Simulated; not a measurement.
# ENDOR lines computed for Ag on a K site in KCaF₃

ENDOR finds the frequencies at which the nuclei near an unpaired electron change their orientation. For Ag on a K site in KCaF₃ at 335.6 mT they were computed as |ν ± A/2| from the Larmor frequencies ν and the hyperfine couplings A of density-functional theory, with the field along the principal axes of each nucleus in turn. Nuclei with larger couplings aren't shown, since the simple formula is less exact for them. Not all nuclei near the centre are drawn. The cell carries a charge of −1. The functional is PBE. Atoms that lie as near to a neighbouring centre as to this one are left out, among them all K and Ca atoms, whose nuclei therefore don't show.

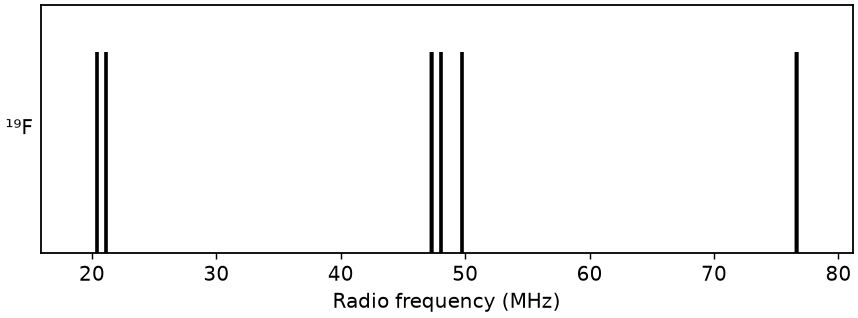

For ¹⁹F the nuclear Larmor frequency at this field is 13.45 MHz. The largest principal coupling among those drawn, 126 MHz, gives lines at 49.73 and 76.63 MHz, which lie on both sides of half the coupling and differ by twice the Larmor frequency.

Wall times in the study that this comes from, which may hold more runs than are used here (K3Ca4AgF12, 20 atoms, charge -1, k-mesh 2×2×2), on shared hosts:

| program | run | level | cutoff | hardware | wall time |
| --- | --- | --- | --- | --- | --- |
| unnamed code | relaxation of atoms | PBE+U, spin-polarised | 420 eV | 4 threads of Arm Neoverse V1 | 13 s |
| unnamed code | SCF and magnetic anisotropy | PBE+U, spin-polarised | 420 eV | 4 threads of Arm Neoverse V1 | 68 s |
| unnamed code | SCF and magnetic anisotropy | PBE, spin-polarised | 420 eV | 4 threads of Arm Neoverse V1 | 68 s |
